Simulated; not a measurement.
**Geometry relaxation, with input and output: Al12Cl (part 1 of 2)**

- system: Al12Cl (slab, 13 atoms in the cell)
- method: DFT PBE, scalar-relativistic, plane waves, PAW, PAW set soft_1, no spin polarisation

The structure derives from an entry of the Crystallography Open Database. The input holds or restrains some coordinates. Forces given for the steps count only the free coordinates. Figures and captions count atoms from 1; the log counts them from 0 in places.

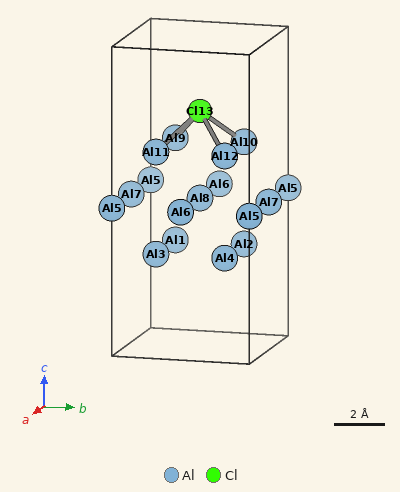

Figure 1. The starting structure (ball-and-stick view of the cell of the calculation, with the vacuum cut short, seen slightly off an axis; atoms are numbered from 1 in the order of the input). An atom can appear more than once, as a periodic image.

Input:
```yaml
crystal:
  lattice:
    - [5.7135165837, 0.0, 0.0]
    - [0.0, 5.7135165837, 0.0]
    - [0.0, 0.0, 19.6746954375]
  atoms:
    - { symbol: Al, position: [0.25, 0.25, 0.203306832] }
    - { symbol: Al, position: [0.25, 0.75, 0.203306832] }
    - { symbol: Al, position: [0.75, 0.25, 0.203306832] }
    - { symbol: Al, position: [0.75, 0.75, 0.203306832] }
    - { symbol: Al, position: [0.0, 0.0, 0.3092728611] }
    - { symbol: Al, position: [0.0, 0.5, 0.3092728611] }
    - { symbol: Al, position: [0.5, 0.0, 0.3092728611] }
    - { symbol: Al, position: [0.5, 0.5, 0.3092728611] }
    - { symbol: Al, position: [0.25, 0.25, 0.415492858] }
    - { symbol: Al, position: [0.25, 0.75, 0.415492858] }
    - { symbol: Al, position: [0.75, 0.25, 0.415492858] }
    - { symbol: Al, position: [0.75, 0.75, 0.415492858] }
    - { symbol: Cl, position: [0.5, 0.5, 0.4902050526] }
basis:
  ecutwfc: 420
kpoints:
  mp_grid: { grid: [5, 5, 1] }
hamiltonian:
  xc: pbe
  pseudopotentials: { kind: paw, paw: { folder: soft_1 } }
scf:
  occupations: { method: gaussian, width: 0.1 }
output:
  forces: true
  eigenvalues: true
relax:
  adjacent_minimum: "off"
  f_tol: 0.025
  max_steps: 16
  constraints:
    - { sites: [0, 1, 2, 3, 4, 5, 6, 7, 8, 9, 10, 11] }
    - { sites: [12], fix: xy }
efield:
  axis: 3
  dipole_correction: true
  ramp_width: 0.04
```

Launch command:
```bash
dft run input.yaml --threads 1 --pin off --max-ram 3072MiB --backend cpu --events-out ev --progress --plain --runs-dir out
```

Output:
```
Engine: dft, aarch64-unknown-linux-gnu
Pseudopotentials: kind: paw
Pseudopotential: Al, paw, valence charge 3, recommended cutoff 420 eV (normal), [file]
Pseudopotential: Cl, paw, valence charge 7, recommended cutoff 420 eV (normal), [file]
Functional definition: PBE
  parameter kappa = 0.804
  parameter beta = 0.06672455060314922
  exchange = pbe_x(kappa = kappa, mu = beta*pi^2/3)
  correlation = pbe_c(beta = beta)
Crystal: 13 atoms, lattice volume = 642.266 Å³
Basis set: ecut = 420 eV, 12653 PW (Γ), exchange–correlation on 80×80×270 points (8 copies of the dense FFT grid, shifted against one another)
Bands: 35, of which v1, the nominal top of the filled ones, is band 22 counted from 1 (21 counted from 0)
Symmetry: 8 space group operations
Space group: P4mm (ITA 99), of the structure as read, at distance tolerance 8.6e-5 Å
k-points: 6 of 25
Non-local potential: Al, projectors of the file, l = 0: 2, l = 1: 2, l = 2: 1
Non-local potential: Cl, projectors of the file, l = 0: 2, l = 1: 2, l = 2: 1
PAW form: soft (Blöchl's): semilocal exchange-correlation on the pseudo side does not see the compensation charge
PAW one-centre angular grid: Al, 110 points (default); XC on 64 Gauss nodes
PAW one-centre angular grid: Cl, 110 points (default); XC on 64 Gauss nodes
Initial density: superposition of atomic densities (neutral atoms: chi_scale 0, normalization atom)
Initial wavefunctions: pseudopotential atomic-orbital guess
Functional: x = pbe(κ = 0.804, μ = 0.2195149727645171), c = pbe(β = 0.06672455060314922)
SCF iter   1: F=—  HF=-7528.640729 eV  |F-HF|=—  |Δ(HF+E_count)|=         —  Δρ=1.62e-2  dr2=1.12e1  ethr=3.10e-3  p=-0.000 e·Å  D=-1.87e-7 V/Å  ΔV_dip=0.00 eV  dr2_dipole=3.61e-1  V_vac-E_F(+/−)=6.06/6.06 eV  ⟨swp⟩=8.5  Hψ=1268  notcnv=0
efield: sawtooth ramp at fractional position 0.8268 (placed from the atoms, in the widest stretch of the axis that holds none; the zero of the levels goes with the place), width 0.0400; the density the first Hamiltonian is built on has a dipole p = -0.000 e·Å; the dipole correction subtracts the counter field D = -1.87e-7 V/Å, which shifts the + side's vacuum level by +0.00 eV against the − side's; the planar-averaged density in the ramp window peaks in size at 1.6e-7 e/Å³
preconditioner: auto → LDOS  [metal: Δε(μ)=0.031 eV  Ē_g=6.417 eV  σ=0.100 eV  W_gap=0.17  n_scr=66 (ndim 8)  ℏωp=9.4 eV  f_vac=0.498  D(μ)=10.14/eV (n_scr^D=66)  β→1.0]
SCF iter   2: F=—  HF=-7526.645594 eV  |F-HF|=—  |Δ(HF+E_count)|=    2.00e0  Δρ=8.37e-3  dr2=7.68e-1  ethr=3.10e-3  p=0.100 e·Å  D=2.81e-2 V/Å  ΔV_dip=-0.55 eV  dr2_dipole=1.58e-3  V_vac-E_F(+/−)=4.33/4.89 eV  ⟨swp⟩=3.8  Hψ=497  notcnv=0  defer=23
SCF iter   3: F=—  HF=-7526.673942 eV  |F-HF|=—  |Δ(HF+E_count)|=   2.83e-2  Δρ=2.99e-3  dr2=2.02e-1  ethr=1.79e-3  p=0.052 e·Å  D=1.47e-2 V/Å  ΔV_dip=-0.29 eV  dr2_dipole=7.54e-4  V_vac-E_F(+/−)=4.38/4.67 eV  ⟨swp⟩=2.0  Hψ=374  notcnv=0  defer=23
SCF iter   4: F=—  HF=-7526.641978 eV  |F-HF|=—  |Δ(HF+E_count)|=   3.20e-2  Δρ=1.52e-3  dr2=3.97e-2  ethr=4.70e-4  p=0.074 e·Å  D=2.08e-2 V/Å  ΔV_dip=-0.41 eV  dr2_dipole=3.34e-4  V_vac-E_F(+/−)=4.10/4.51 eV  ⟨swp⟩=2.7  Hψ=433  notcnv=0  defer=32
SCF iter   5: F=—  HF=-7526.633758 eV  |F-HF|=—  |Δ(HF+E_count)|=   8.22e-3  Δρ=4.75e-4  dr2=3.97e-3  ethr=9.24e-5  p=0.061 e·Å  D=1.71e-2 V/Å  ΔV_dip=-0.34 eV  dr2_dipole=1.32e-4  V_vac-E_F(+/−)=4.14/4.47 eV  ⟨swp⟩=2.2  Hψ=318  notcnv=0  defer=32
SCF iter   6: F=—  HF=-7526.633076 eV  |F-HF|=—  |Δ(HF+E_count)|=   6.83e-4  Δρ=1.37e-4  dr2=2.71e-4  ethr=9.23e-6  p=0.060 e·Å  D=1.69e-2 V/Å  ΔV_dip=-0.33 eV  dr2_dipole=5.62e-6  V_vac-E_F(+/−)=4.12/4.45 eV  ⟨swp⟩=2.3  Hψ=370  notcnv=0  defer=32
SCF iter   7: F=—  HF=-7526.633059 eV  |F-HF|=—  |Δ(HF+E_count)|=   1.73e-5  Δρ=3.59e-5  dr2=1.95e-5  ethr=6.31e-7  p=0.060 e·Å  D=1.69e-2 V/Å  ΔV_dip=-0.33 eV  dr2_dipole=3.47e-6  V_vac-E_F(+/−)=4.11/4.45 eV  ⟨swp⟩=2.2  Hψ=304  notcnv=0  defer=32
SCF iter   8: F=-7526.633061 eV  HF=-7526.633062 eV  |F-HF|=2.05e-7  |Δ(HF+E_count)|=   3.09e-6  Δρ=9.00e-6  dr2=1.26e-6  ethr=3.63e-8  p=0.060 e·Å  D=1.69e-2 V/Å  ΔV_dip=-0.33 eV  dr2_dipole=2.00e-7  V_vac-E_F(+/−)=4.11/4.45 eV  ⟨swp⟩=26.0  Hψ=1686  notcnv=0
SCF 1 converged in 8 iterations: F = -7526.633061 eV  dr2 = 1.26e-6
  greatest PAW one-centre occupation: 0.914 electrons in one spin orbital (limit 2), on the Cl atom at site 12 (counted from 0), in its partial waves of l = 0
relax step   1: F+E_penalty+E_count = -7526.63306146 eV  Δ(F+E_penalty+E_count) = +0.000e0 eV  max|allowed force component| = 2.457e0 eV/Å  Δτ_max = 0.0000 Å  (8 SCF iters, dr2 threshold 1.56e-5 eV, accepted)
Initial density: handed on by an earlier stage of this run
Initial wavefunctions: those handed on with the density
iter 1 solved again at ethr=4.65e-4 eV; its pass at ethr=3.10e-3 eV (dr2=2.00e-1 eV) is discarded
SCF iter   1: F=—  HF=-7527.043991 eV  |F-HF|=—  |Δ(HF+E_count)|=         —  Δρ=2.75e-3  dr2=2.42e-1  ethr=4.65e-4  p=0.060 e·Å  D=1.69e-2 V/Å  ΔV_dip=-0.33 eV  dr2_dipole=8.54e-2  V_vac-E_F(+/−)=4.16/4.49 eV  ⟨swp⟩=1.2  Hψ=870  notcnv=0  defer=33
efield: sawtooth ramp at fractional position 0.8268 (handed on by an earlier solve), width 0.0400; the density the first Hamiltonian is built on has a dipole p = 0.060 e·Å; the dipole correction subtracts the counter field D = 1.69e-2 V/Å, which shifts the + side's vacuum level by -0.33 eV against the − side's; the planar-averaged density in the ramp window peaks in size at 6.1e-7 e/Å³
eigensolver tolerance schedule calibrated: the retry pair's looser diagonalisation under-reported the residual by θ = 0.17 (0.21/decade); ethr = c·dr2/N_el runs at the constant in force after the calibration composes with the one it found (an armed cap, an earlier calibration), c = 2.2e-2
preconditioner: auto → LDOS  [insulator: Δε(μ)=0.136 eV  Ē_g=6.274 eV  σ=0.100 eV  W_gap=0.57  n_scr=66 (ndim 8)  ℏωp=9.4 eV  f_vac=0.513  D(μ)=4.76/eV (n_scr^D=18)  ε∞_Penn≈3.2  β→1.0]
SCF iter   2: F=—  HF=-7527.006788 eV  |F-HF|=—  |Δ(HF+E_count)|=   3.72e-2  Δρ=8.66e-4  dr2=1.03e-2  ethr=1.25e-4  p=0.006 e·Å  D=1.61e-3 V/Å  ΔV_dip=-0.03 eV  dr2_dipole=1.51e-3  V_vac-E_F(+/−)=4.41/4.44 eV  ⟨swp⟩=2.8  Hψ=399  notcnv=0  defer=33
SCF iter   3: F=—  HF=-7527.005715 eV  |F-HF|=—  |Δ(HF+E_count)|=   1.07e-3  Δρ=3.31e-4  dr2=2.07e-3  ethr=5.33e-6  p=0.010 e·Å  D=2.76e-3 V/Å  ΔV_dip=-0.05 eV  dr2_dipole=3.24e-4  V_vac-E_F(+/−)=4.38/4.43 eV  ⟨swp⟩=3.0  Hψ=457  notcnv=0  defer=33
SCF iter   4: F=—  HF=-7527.005354 eV  |F-HF|=—  |Δ(HF+E_count)|=   3.60e-4  Δρ=8.49e-5  dr2=2.51e-4  ethr=1.07e-6  p=0.007 e·Å  D=1.96e-3 V/Å  ΔV_dip=-0.04 eV  dr2_dipole=2.96e-5  V_vac-E_F(+/−)=4.40/4.43 eV  ⟨swp⟩=2.5  Hψ=369  notcnv=0  defer=33
SCF iter   5: F=-7527.005329 eV  HF=-7527.005340 eV  |F-HF|=1.10e-5  |Δ(HF+E_count)|=   1.46e-5  Δρ=3.68e-5  dr2=1.66e-5  ethr=5.16e-8  p=0.007 e·Å  D=1.85e-3 V/Å  ΔV_dip=-0.04 eV  dr2_dipole=2.59e-6  V_vac-E_F(+/−)=4.40/4.43 eV  ⟨swp⟩=19.7  Hψ=1520  notcnv=0
SCF 2 converged in 5 iterations: F = -7527.005329 eV  dr2 = 1.66e-5
  greatest PAW one-centre occupation: 0.912 electrons in one spin orbital (limit 2), on the Cl atom at site 12 (counted from 0), in its partial waves of l = 0
relax step   2: F+E_penalty+E_count = -7527.00532862 eV  Δ(F+E_penalty+E_count) = -3.723e-1 eV  max|allowed force component| = 1.382e0 eV/Å  Δτ_max = 0.1950 Å  (5 SCF iters, dr2 threshold 1.00e-4 eV, accepted)
iter 1 solved again at ethr=5.81e-4 eV; its pass at ethr=3.10e-3 eV (dr2=2.50e-1 eV) is discarded
SCF iter   1: F=—  HF=-7527.226988 eV  |F-HF|=—  |Δ(HF+E_count)|=         —  Δρ=2.67e-3  dr2=2.84e-1  ethr=5.81e-4  p=0.007 e·Å  D=1.85e-3 V/Å  ΔV_dip=-0.04 eV  dr2_dipole=1.12e-1  V_vac-E_F(+/−)=4.44/4.47 eV  ⟨swp⟩=1.0  Hψ=819  notcnv=0  defer=33
efield: sawtooth ramp at fractional position 0.8268 (handed on by an earlier solve), width 0.0400; the density the first Hamiltonian is built on has a dipole p = 0.007 e·Å; the dipole correction subtracts the counter field D = 1.85e-3 V/Å, which shifts the + side's vacuum level by -0.04 eV against the − side's; the planar-averaged density in the ramp window peaks in size at 8.9e-7 e/Å³
eigensolver tolerance schedule calibrated: the retry pair's looser diagonalisation under-reported the residual by θ = 0.12 (0.16/decade); ethr = c·dr2/N_el runs at the constant in force after the calibration composes with the one it found (an armed cap, an earlier calibration), c = 3.7e-2
preconditioner: auto → LDOS  [insulator: Δε(μ)=0.119 eV  Ē_g=6.180 eV  σ=0.100 eV  W_gap=0.54  n_scr=66 (ndim 8)  ℏωp=9.4 eV  f_vac=0.509  D(μ)=4.86/eV (n_scr^D=18)  ε∞_Penn≈3.3  β→1.0]
SCF iter   2: F=—  HF=-7527.183798 eV  |F-HF|=—  |Δ(HF+E_count)|=   4.32e-2  Δρ=9.85e-4  dr2=1.04e-2  ethr=2.46e-4  p=-0.064 e·Å  D=-1.79e-2 V/Å  ΔV_dip=0.35 eV  dr2_dipole=7.56e-4  V_vac-E_F(+/−)=4.78/4.42 eV  ⟨swp⟩=2.2  Hψ=354  notcnv=0  defer=33
SCF iter   3: F=—  HF=-7527.182309 eV  |F-HF|=—  |Δ(HF+E_count)|=   1.49e-3  Δρ=4.83e-4  dr2=2.96e-3  ethr=9.04e-6  p=-0.057 e·Å  D=-1.62e-2 V/Å  ΔV_dip=0.32 eV  dr2_dipole=2.67e-4  V_vac-E_F(+/−)=4.73/4.42 eV  ⟨swp⟩=3.5  Hψ=505  notcnv=0  defer=32
SCF iter   4: F=—  HF=-7527.181571 eV  |F-HF|=—  |Δ(HF+E_count)|=   7.38e-4  Δρ=9.59e-5  dr2=1.72e-4  ethr=2.57e-6  p=-0.063 e·Å  D=-1.77e-2 V/Å  ΔV_dip=0.35 eV  dr2_dipole=2.01e-7  V_vac-E_F(+/−)=4.76/4.42 eV  ⟨swp⟩=2.8  Hψ=357  notcnv=0  defer=32
SCF iter   5: F=-7527.181545 eV  HF=-7527.181558 eV  |F-HF|=1.28e-5  |Δ(HF+E_count)|=   1.27e-5  Δρ=2.84e-5  dr2=2.06e-5  ethr=8.68e-8  p=-0.063 e·Å  D=-1.78e-2 V/Å  ΔV_dip=0.35 eV  dr2_dipole=2.34e-6  V_vac-E_F(+/−)=4.77/4.42 eV  ⟨swp⟩=18.3  Hψ=1527  notcnv=0
SCF 3 converged in 5 iterations: F = -7527.181545 eV  dr2 = 2.06e-5
  greatest PAW one-centre occupation: 0.911 electrons in one spin orbital (limit 2), on the Cl atom at site 12 (counted from 0), in its partial waves of l = 0
relax step   3: F+E_penalty+E_count = -7527.18154539 eV  Δ(F+E_penalty+E_count) = -1.762e-1 eV  max|allowed force component| = 4.559e-1 eV/Å  Δτ_max = 0.1950 Å  (5 SCF iters, dr2 threshold 1.00e-4 eV, accepted)
iter 1 solved again at ethr=3.73e-4 eV; its pass at ethr=3.10e-3 eV (dr2=1.60e-1 eV) is discarded
SCF iter   1: F=—  HF=-7527.232627 eV  |F-HF|=—  |Δ(HF+E_count)|=         —  Δρ=2.00e-3  dr2=1.71e-1  ethr=3.73e-4  p=-0.063 e·Å  D=-1.78e-2 V/Å  ΔV_dip=0.35 eV  dr2_dipole=7.10e-2  V_vac-E_F(+/−)=4.80/4.45 eV  ⟨swp⟩=1.0  Hψ=728  notcnv=0  defer=35
efield: sawtooth ramp at fractional position 0.8268 (handed on by an earlier solve), width 0.0400; the density the first Hamiltonian is built on has a dipole p = -0.063 e·Å; the dipole correction subtracts the counter field D = -1.78e-2 V/Å, which shifts the + side's vacuum level by +0.35 eV against the − side's; the planar-averaged density in the ramp window peaks in size at 7.8e-7 e/Å³
preconditioner: auto → LDOS  [insulator: Δε(μ)=0.113 eV  Ē_g=6.094 eV  σ=0.100 eV  W_gap=0.54  n_scr=66 (ndim 8)  ℏωp=9.4 eV  f_vac=0.506  D(μ)=5.09/eV (n_scr^D=18)  ε∞_Penn≈3.4  β→1.0]
SCF iter   2: F=—  HF=-7527.207040 eV  |F-HF|=—  |Δ(HF+E_count)|=   2.56e-2  Δρ=8.71e-4  dr2=7.21e-3  ethr=3.73e-4  p=-0.124 e·Å  D=-3.49e-2 V/Å  ΔV_dip=0.69 eV  dr2_dipole=1.06e-5  V_vac-E_F(+/−)=5.10/4.41 eV  ⟨swp⟩=2.0  Hψ=265  notcnv=0  defer=35
SCF iter   3: F=—  HF=-7527.205597 eV  |F-HF|=—  |Δ(HF+E_count)|=   1.44e-3  Δρ=5.73e-4  dr2=3.89e-3  ethr=1.68e-5  p=-0.118 e·Å  D=-3.32e-2 V/Å  ΔV_dip=0.65 eV  dr2_dipole=1.32e-4  V_vac-E_F(+/−)=5.06/4.41 eV  ⟨swp⟩=3.0  Hψ=452  notcnv=0  defer=35
SCF iter   4: F=—  HF=-7527.204578 eV  |F-HF|=—  |Δ(HF+E_count)|=   1.02e-3  Δρ=1.77e-4  dr2=4.31e-4  ethr=9.04e-6  p=-0.123 e·Å  D=-3.46e-2 V/Å  ΔV_dip=0.68 eV  dr2_dipole=2.73e-5  V_vac-E_F(+/−)=5.09/4.41 eV  ⟨swp⟩=2.2  Hψ=263  notcnv=0  defer=35
SCF iter   5: F=—  HF=-7527.204507 eV  |F-HF|=—  |Δ(HF+E_count)|=   7.07e-5  Δρ=4.07e-5  dr2=4.13e-5  ethr=1.00e-6  p=-0.124 e·Å  D=-3.50e-2 V/Å  ΔV_dip=0.69 eV  dr2_dipole=9.53e-7  V_vac-E_F(+/−)=5.09/4.41 eV  ⟨swp⟩=2.2  Hψ=293  notcnv=0  defer=35
SCF iter   6: F=-7527.204503 eV  HF=-7527.204503 eV  |F-HF|=8.65e-7  |Δ(HF+E_count)|=   3.40e-6  Δρ=1.21e-5  dr2=2.05e-6  ethr=5.26e-8  p=-0.125 e·Å  D=-3.51e-2 V/Å  ΔV_dip=0.69 eV  dr2_dipole=1.09e-7  V_vac-E_F(+/−)=5.10/4.41 eV  ⟨swp⟩=18.8  Hψ=1496  notcnv=0
SCF 4 converged in 6 iterations: F = -7527.204503 eV  dr2 = 2.05e-6
  greatest PAW one-centre occupation: 0.910 electrons in one spin orbital (limit 2), on the Cl atom at site 12 (counted from 0), in its partial waves of l = 0
relax step   4: F+E_penalty+E_count = -7527.20450263 eV  Δ(F+E_penalty+E_count) = -2.296e-2 eV  max|allowed force component| = 1.250e-1 eV/Å  Δτ_max = 0.1475 Å  (6 SCF iters, dr2 threshold 2.26e-5 eV, accepted)
SCF iter   1: F=—  HF=-7527.207852 eV  |F-HF|=—  |Δ(HF+E_count)|=         —  Δρ=4.10e-4  dr2=7.38e-3  ethr=1.73e-4  p=-0.125 e·Å  D=-3.51e-2 V/Å  ΔV_dip=0.69 eV  dr2_dipole=3.14e-3  V_vac-E_F(+/−)=5.09/4.40 eV  ⟨swp⟩=2.7  Hψ=405  notcnv=0  defer=27
efield: sawtooth ramp at fractional position 0.8268 (handed on by an earlier solve), width 0.0400; the density the first Hamiltonian is built on has a dipole p = -0.125 e·Å; the dipole correction subtracts the counter field D = -3.51e-2 V/Å, which shifts the + side's vacuum level by +0.69 eV against the − side's; the planar-averaged density in the ramp window peaks in size at 7.5e-7 e/Å³
preconditioner: auto → LDOS  [insulator: Δε(μ)=0.111 eV  Ē_g=6.069 eV  σ=0.100 eV  W_gap=0.54  n_scr=66 (ndim 8)  ℏωp=9.4 eV  f_vac=0.508  D(μ)=5.10/eV (n_scr^D=18)  ε∞_Penn≈3.4  β→1.0]
SCF iter   2: F=—  HF=-7527.206844 eV  |F-HF|=—  |Δ(HF+E_count)|=   1.01e-3  Δρ=1.79e-4  dr2=3.41e-4  ethr=1.72e-5  p=-0.112 e·Å  D=-3.14e-2 V/Å  ΔV_dip=0.62 eV  dr2_dipole=1.87e-6  V_vac-E_F(+/−)=5.03/4.41 eV  ⟨swp⟩=2.5  Hψ=339  notcnv=0  defer=27
SCF iter   3: F=—  HF=-7527.206732 eV  |F-HF|=—  |Δ(HF+E_count)|=   1.12e-4  Δρ=1.40e-4  dr2=2.46e-4  ethr=7.93e-7  p=-0.113 e·Å  D=-3.19e-2 V/Å  ΔV_dip=0.63 eV  dr2_dipole=1.44e-6  V_vac-E_F(+/−)=5.04/4.41 eV  ⟨swp⟩=3.8  Hψ=450  notcnv=0  defer=27
SCF iter   4: F=—  HF=-7527.206664 eV  |F-HF|=—  |Δ(HF+E_count)|=   6.82e-5  Δρ=1.85e-5  dr2=5.78e-6  ethr=5.71e-7  p=-0.112 e·Å  D=-3.15e-2 V/Å  ΔV_dip=0.62 eV  dr2_dipole=1.22e-9  V_vac-E_F(+/−)=5.03/4.41 eV  ⟨swp⟩=2.2  Hψ=289  notcnv=0  defer=27
SCF iter   5: F=—  HF=-7527.206664 eV  |F-HF|=—  |Δ(HF+E_count)|=   1.01e-7  Δρ=6.37e-6  dr2=1.62e-6  ethr=2.73e-9  p=-0.112 e·Å  D=-3.14e-2 V/Å  ΔV_dip=0.62 eV  dr2_dipole=3.95e-7  V_vac-E_F(+/−)=5.03/4.41 eV  ⟨swp⟩=15.8  Hψ=1388  notcnv=0
SCF iter   6: F=-7527.206664 eV  HF=-7527.206664 eV  |F-HF|=1.62e-8  |Δ(HF+E_count)|=   1.82e-7  Δρ=2.22e-6  dr2=6.01e-8  ethr=2.73e-9  p=-0.112 e·Å  D=-3.14e-2 V/Å  ΔV_dip=0.62 eV  dr2_dipole=1.53e-9  V_vac-E_F(+/−)=5.03/4.41 eV  ⟨swp⟩=5.0  Hψ=738  notcnv=0
SCF 5 converged in 6 iterations: F = -7527.206664 eV  dr2 = 6.01e-8
relax step   5: F+E_penalty+E_count = -7527.20666387 eV  Δ(F+E_penalty+E_count) = -2.161e-3 eV  max|allowed force component| = 1.371e-2 eV/Å  Δτ_max = 0.0308 Å  (6 SCF iters, dr2 threshold 1.18e-6 eV, accepted)
iter 1 solved again at ethr=1.69e-10 eV; its pass at ethr=3.10e-3 eV (dr2=7.27e-8 eV) is discarded
SCF iter   1: F=—  HF=-7527.206737 eV  |F-HF|=—  |Δ(HF+E_count)|=         —  Δρ=2.71e-6  dr2=7.42e-8  ethr=1.69e-10  p=-0.112 e·Å  D=-3.14e-2 V/Å  ΔV_dip=0.62 eV  dr2_dipole=1.59e-10  V_vac-E_F(+/−)=5.03/4.41 eV  ⟨swp⟩=1.0  Hψ=564  notcnv=0
efield: sawtooth ramp at fractional position 0.8268 (handed on by an earlier solve), width 0.0400; the density the first Hamiltonian is built on has a dipole p = -0.112 e·Å; the dipole correction subtracts the counter field D = -3.14e-2 V/Å, which shifts the + side's vacuum level by +0.62 eV against the − side's; the planar-averaged density in the ramp window peaks in size at 7.3e-7 e/Å³
preconditioner: auto → LDOS  [insulator: Δε(μ)=0.113 eV  Ē_g=6.075 eV  σ=0.100 eV  W_gap=0.55  n_scr=66 (ndim 8)  ℏωp=9.4 eV  f_vac=0.507  D(μ)=5.08/eV (n_scr^D=18)  ε∞_Penn≈3.4  β→1.0]
SCF iter   2: F=—  HF=-7527.206664 eV  |F-HF|=—  |Δ(HF+E_count)|=   7.36e-5  Δρ=2.14e-6  dr2=1.18e-7  ethr=1.69e-10  p=-0.112 e·Å  D=-3.14e-2 V/Å  ΔV_dip=0.62 eV  dr2_dipole=2.30e-8  V_vac-E_F(+/−)=5.03/4.41 eV  ⟨swp⟩=6.0  Hψ=959  notcnv=0
SCF iter   3: F=-7527.206664 eV  HF=-7527.206664 eV  |F-HF|=1.72e-9  |Δ(HF+E_count)|=   2.33e-9  Δρ=8.36e-7  dr2=7.32e-9  ethr=1.69e-10  p=-0.112 e·Å  D=-3.14e-2 V/Å  ΔV_dip=0.62 eV  dr2_dipole=7.75e-10  V_vac-E_F(+/−)=5.03/4.41 eV  ⟨swp⟩=2.7  Hψ=669  notcnv=0
SCF 6 converged in 3 iterations: F = -7527.206664 eV  dr2 = 7.32e-9
relax step   6: F+E_penalty+E_count = -7527.20666390 eV  Δ(F+E_penalty+E_count) = -2.215e-8 eV  max|allowed force component| = 1.368e-2 eV/Å  Δτ_max = 0.0000 Å  (3 SCF iters, accepted)
```

Timing: a run of the PBE relaxation behind this (13 atoms in its input) needed 83 s on one thread of Arm Neoverse V1, with a peak memory of 0.61 GiB. The host was shared, and the program was a development build.
